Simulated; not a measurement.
## CoO (model structure): what the settings do to the optical spectrum

Aim: to see which settings the spectrum of CoO (model structure) depends on, and what each costs. The cell was made here by substitution or stacking, whether or not such a phase is known.

Program: an electronic-structure code. Level of theory: DFT, PBE+U, plane-wave PAW, default files, scalar-relativistic, independent-particle optical response without local fields. Results are calculated unless marked as measured.

In doubt: warnings of the run leave room for a lower electronic state (step 4), so energies may not be the lowest and differences between runs may mislead.

## 1. Starting point

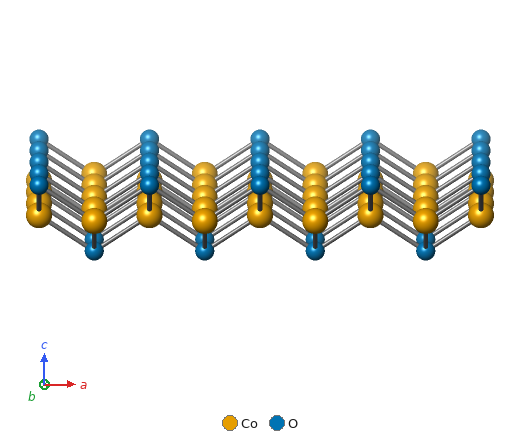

The starting structure, seen nearly edge on (cobalt orange, oxygen blue). 4×4×1 cells are drawn. Some periodic images of atoms are drawn too.

The cell holds 4 atoms: 2 Co and 2 O. Cell: a = 3.073 Å, b = 3.073 Å, c = 27.795 Å, α = 90.0°, β = 90.0°, γ = 90.0°. All S replaced by O in a single layer of CoS. Vacuum lies along c. The height across the vacuum is the one that the program set for its solve, not the one typed.

## 2. Relaxation

The structure was built or cut out here, so it is relaxed before any spectrum is computed.

This step: DFT, PBE+U, plane-wave PAW, default files, scalar-relativistic, relaxation.

Contents of input.yaml:

```yaml
crystal:
  lattice:
    - [3.07281044, 0.0, 0.0]
    - [0.0, 3.07281044, 0.0]
    - [0.0, 0.0, 18.35510495]
  atoms:
    - { symbol: Co, position: [0.5, 0.0, 0.5], spin: 2.0 }
    - { symbol: Co, position: [0.0, 0.5, 0.5], spin: 2.0 }
    - { symbol: O, position: [0.0, 0.0, 0.55440588] }
    - { symbol: O, position: [0.5, 0.5, 0.44559412] }
  periodic: [true, true, false]
magnetization:
  spin_polarized: true
kpoints:
  mp_grid: { grid: [9, 9, 1] }
scf:
  occupations: { method: fermi_dirac, width: 0.05 }
hamiltonian:
  xc: pbe
  pseudopotentials: { kind: paw }
  hubbard: [{ species: Co, l: d, u_eff: 3.3 }]
output:
  forces: true
  stress: true
relax:
  f_tol: 0.02
  max_steps: 50
  cell: {}
```

Launch:

```sh
dft run input.yaml --threads 4 --pin off --max-ram 8192MiB --backend cpu --events-out ev --progress --plain --runs-dir out
```

Numbers of over 12 decimals in the logs are rounded to 6 here.

What it wrote:

```text
[...]
cell:  # Å, volume = 432.0300 Å³
    - [3.942553, 0, 0]
    - [0, 3.942553, 0]
    - [0, 0, 27.794503]
  atoms:
    - { symbol: Co, position: [0.500000, 0, 0.330193] }
    - { symbol: Co, position: [0, 0.500000, 0.330193] }
    - { symbol: O, position: [0, 0, 0.345662] }
    - { symbol: O, position: [0.500000, 0.500000, 0.314724] }
[key lines of the parts left out:]
SCF converged after 8 iterations
Magnetization: 6.0000 μB (26.0000 up, 20.0000 down)
Free energy (F): -11381.914185 eV
Fermi energy:    -4.191281 eV
P = ½ c Tr σ = 0.0025 N/m
```

Elapsed: 2.2 min, on 4 threads of Intel Xeon Platinum 8488C (Sapphire Rapids), shared host; peak memory 1.9 GiB; 8.4 min of CPU time.

With the open boundary the program solves in a cell lengthened to 27.8 Å along the normal; volumes below are of that cell.

The steps of the relaxation:

| step | energy less that of the first step (eV) | largest force component (eV/Å) | volume (Å³) |
| --- | --- | --- | --- |
| 1 | 0.0000 | 5.2307 | 262.44 |
| 2 | -1.8094 | 2.4713 | 286.40 |
| 3 | -2.9711 | 0.3556 | 313.77 |
| 4 | -3.5050 | 0.2094 | 343.12 |
| 5 | -3.5466 | 0.3028 | 357.18 |
| 6 | -3.5542 | 0.1826 | 357.17 |
| 7 | -3.5605 | 0.0017 | 355.39 |
| 8 | -3.5604 | 0.0001 | 355.58 |
| 9* | -4.1704 | 0.0057 | 355.58 |
| 10 | -4.5243 | 0.0431 | 379.54 |
| 11 | -4.7300 | 0.1146 | 410.93 |
| 12 | -4.7336 | 0.0569 | 421.53 |
| 13 | -4.7366 | 0.0222 | 419.84 |
| 14 | -4.7365 | 0.0002 | 420.00 |
| 15* | -4.8451 | 0.0069 | 420.00 |
| 16 | -4.8552 | 0.0066 | 427.79 |
| 17 | -4.8551 | 0.0017 | 431.42 |
| 18* | -4.8609 | 0.0014 | 431.42 |
| 19 | -4.8607 | 0.0004 | 432.03 |
| 20* | -4.8609 | 0.0004 | 432.03 |
| 20* | -4.8609 | 0.0004 | 432.03 |

Relaxation steps marked * repeat the geometry before them on a plane-wave basis chosen anew for their cell, so energy and pressure can jump there.

| cell as run | before | after | change |
| --- | --- | --- | --- |
| a (Å) | 3.073 | 3.943 | +28.3 % |
| b (Å) | 3.073 | 3.943 | +28.3 % |

The atoms that moved most (Å, along periodic axes as changes of fractional coordinates times the final cell, across vacuum about the mean position):

```csv
atom,dx,dy,dz,length
O4,0.000,0.000,0.569,0.569
O3,0.000,0.000,-0.569,0.569
```

The relaxed structure:

```xyz
4
Lattice="3.9426 0.0000 0.0000 0.0000 3.9426 0.0000 0.0000 0.0000 27.7945" Properties=species:S:1:pos:R:3
Co    1.9713    0.0000    9.1776
Co    0.0000    1.9713    9.1776
O     0.0000    0.0000    9.6075
O     1.9713    1.9713    8.7476
```

The relaxation ends with a largest force component of 4.4e-4 eV/Å.

## 3. Spectrum

The spectrum is a sum over vertical transitions between filled and empty bands at the fixed density, so many empty bands are needed.

This step: DFT, PBE+U, plane-wave PAW, default files, scalar-relativistic, independent-particle optical response without local fields.

Contents of input.yaml:

```yaml
crystal:
  lattice:
    - [3.942552813, 0.0, 0.0]
    - [0.0, 3.942552813, 0.0]
    - [0.0, 0.0, 15.86]
  atoms:
    - { symbol: Co, position: [0.5, 0.0, 0.5], spin: 2.0 }
    - { symbol: Co, position: [0.0, 0.5, 0.5], spin: 2.0 }
    - { symbol: O, position: [0.0, 0.0, 0.527109317] }
    - { symbol: O, position: [0.5, 0.5, 0.472890683] }
magnetization:
  spin_polarized: true
kpoints:
  mp_grid: { grid: [7, 7, 1] }
scf:
  occupations: { method: gaussian, width: 0.02 }
hamiltonian:
  xc: pbe
  pseudopotentials: { kind: paw }
  hubbard: [{ species: Co, l: d, u_eff: 3.3 }]
output:
  optics:
    e_range: [0, 20]
    de: 0.05
    sigma: 0.1
    nscf_kmesh: { grid: [12, 12, 1] }
    bands: { spectra_wanted_up_to: 20 }
```

What it wrote:

```text
[...]
Crystal: 4 atoms, lattice volume = 246.523 Å³
Basis set: ecut = 420 eV, 4869 PW (Γ)
Bands: 30, of which v1, the nominal top of the filled ones, is band 23 counted from 1 (22 counted from 0)
[...]
k-points: 10 of 49
[...]
SCF 1 converged in 22 iterations: F = -11381.913994 eV  dr2 = 4.81e-12
[...]
k-points: 16 of 49 (time reversal used)
[...]
k-points: 16 of 49
[...]
SCF converged after 22 iterations
Magnetization: 6.0000 μB (26.0000 up, 20.0000 down)
[...]
Free energy (F): -11381.913994 eV
[...]
Fermi energy:    -1.296782 eV
[...]
(head of the table of spectra)
# eps_inf(xx yy zz) = 1.988267 1.988267 1.505461
# eps_inf_bands = all
# eps_inf_summed_bands(xx yy zz) = 1.955727 1.955727 1.472290
# eps_inf_completed(xx yy zz) = 1.988267 1.988267 1.505461
# k_sum = mesh_cells
# eps2_relative_error = 0.0009
# eps_inf_relative_error = 0.0042
# f_sum_n_eff(xx yy zz) = 16.765430 16.765430 16.389520 of n_electrons = 46.000000
# f_sum_n_eff_momentum_only(xx yy zz) = 12.379972 12.379972 11.609700
# n_bands = 102
# n_bands_set_by = photon_energy
# valid_up_to_ev = 28.225924
# evaluated_top_ev = 127.350000
# all_electron_strengths = true
# band_completion = completed
# lanczos_steps = 7
# wanted_up_to_ev = 20.000000
# change_inside_cells = 0.0003 (estimated)
```

Elapsed: 59 s, on 4 threads; peak memory 1.9 GiB; 3.8 min of CPU time.

Numbers from this step:

- magnetization: 6.000 μB
- absolute magnetization: 6.037 μB
- site moments: 2.520, 2.520, 0.2240, 0.2240 μB
- static polarisability along x: 1.247 Å
- onset (0.5 % absorbance, or the direct gap if higher): 2.604 eV
- strongest absorbance peak: 7.596 eV
- peak absorbance: 8.390 %
- least direct gap on the mesh: 2.596 eV
- bands summed: 102
- spectra valid up to: 28.23 eV
- program's estimate of the k-sum error in Im epsilon: 0.09 %
- electrons in the f-sum: 16.77

The absorbance of the free sheet, E ∥ x or y has structure finer than the step of the table below, so its rows give means over 1 eV, whole bins alone (the curve runs from 0 to 20 eV). Peaks (eV: height): 3.0: 4.94, 4.5: 5.02, 5.3: 4.84, 6.5: 4.67, 7.6: 8.39, 10.9: 4.21, 12.0: 6.95.

The absorbance of the free sheet, E ∥ x or y by photon energy; means over each step:

```
photon energy (eV)  absorbance of the free sheet, E ∥ x or y (%)
                 2                                        7.2e-4
                 3                                          2.19
                 4                                          2.83
                 5                                          4.54
                 6                                          3.72
                 7                                          3.89
                 8                                          5.54
                 9                                          3.40
                10                                          3.17
                11                                          3.68
                12                                          4.61
                13                                          4.12
                14                                          3.55
                15                                          3.63
                16                                          3.70
                17                                          3.84
                18                                          3.74
                19                                          3.20
```

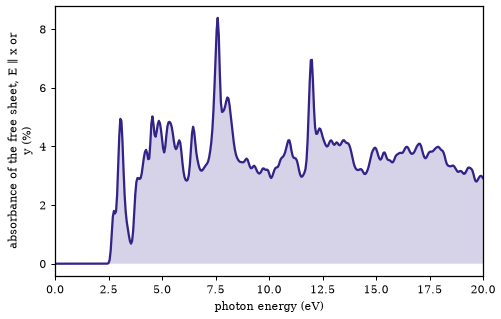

Absorbance of the free sheet, E ∥ x or y against photon energy.

## 4. Uniaxial strain, x -4.0 %

Deforming the cell changes overlaps and with them gaps and oscillator strengths.

input.yaml, as its differences from that of step 3:

```diff
@@ -2,3 +2,3 @@
   lattice:
-    - [3.942552813, 0.0, 0.0]
+    - [3.7848507005, 0.0, 0.0]
     - [0.0, 3.942552813, 0.0]
```

What it wrote:

```text
[...]
Crystal: 4 atoms, lattice volume = 236.663 Å³
Basis set: ecut = 420 eV, 4645 PW (Γ)
Bands: 30, of which v1, the nominal top of the filled ones, is band 23 counted from 1 (22 counted from 0)
[...]
k-points: 16 of 49
[...]
SCF 1 converged in 25 iterations: F = -11380.659317 eV  dr2 = 1.52e-12
[...]
SCF 2 converged in 12 iterations: F = -11381.814054 eV  dr2 = 8.88e-13
[...]
k-points: 16 of 49 (time reversal used)
[...]
SCF converged after 12 iterations
Magnetization: 6.0000 μB (26.0000 up, 20.0000 down)
[...]
Free energy (F): -11381.814054 eV
[...]
Fermi energy:    -1.086236 eV
[...]
(head of the table of spectra)
# eps_inf(xx yy zz) = 1.979346 2.008940 1.512704
# eps_inf_bands = all
# eps_inf_summed_bands(xx yy zz) = 1.945642 1.975581 1.478610
# eps_inf_completed(xx yy zz) = 1.979346 2.008940 1.512704
# k_sum = mesh_cells
# eps2_relative_error = 0.0009
# eps_inf_relative_error = 0.0042
# f_sum_n_eff(xx yy zz) = 16.912391 16.850016 16.478006 of n_electrons = 46.000000
# f_sum_n_eff_momentum_only(xx yy zz) = 12.379595 12.311819 11.570111
# n_bands = 100
# n_bands_set_by = photon_energy
# valid_up_to_ev = 28.186558
# evaluated_top_ev = 127.800000
# all_electron_strengths = true
# band_completion = completed
# lanczos_steps = 7
# wanted_up_to_ev = 20.000000
# change_inside_cells = 0.0003 (estimated)
```

Elapsed: 99 s, on 4 threads; peak memory 2.6 GiB.

Numbers from this step:

```
absolute magnetization                                : 6.036 μB
site moments                                          : 2.471, 2.471, 0.2336, 0.2336 μB
static polarisability along x                         : 1.236 Å
onset (0.5 % absorbance, or the direct gap if higher) : 2.596 eV
strongest absorbance peak                             : 8.070 eV
peak absorbance                                       : 9.873 %
least direct gap on the mesh                          : 2.394 eV
bands summed                                          : 100
spectra valid up to                                   : 28.19 eV
electrons in the f-sum                                : 16.91
```

The atoms keep their fractional positions in the strained cell; they aren't relaxed.

The static polarisability goes from 1.25 to 1.24 Å, the least direct gap goes from 2.60 to 2.39 eV, the onset stays at 2.60 eV and the strongest peak goes from 7.60 to 8.07 eV, at 1.7 times the base run's time.

## 5. Summary of results

- static polarisability along x: 1.25 Å
- onset (0.5 % absorbance, or the direct gap if higher): 2.60 eV
- strongest absorbance peak: 7.60 eV
- peak absorbance: 8.39 %

The static polarisability changes by under 1 % in “uniaxial strain, x -4.0 %”. In the base run the highest peak of the absorbance is 8.4 % of normally incident light, at 7.60 eV (E ∥ x, up to 20 eV). Excitons and phonon-assisted transitions are missing, and so are local fields. In the base run ε includes the program's bounded estimate of what the bands above those summed add. The magnetic state comes from one start and need not be the lowest. In the base run the cell is 15.9 Å high, and the in-plane polarisability is (ε − 1) times that height over 4π; a run in another cell uses its own height.

[Logs are printed without paths, hosts, clocks, repeated set-up lines and the standing remarks that a program may print on its own settings, such as how far it seeks lower states.]

[Hosts, paths, dates, database ids (printed as entryN), source tags and the programs' standing remarks are cut or masked in the printed files.]
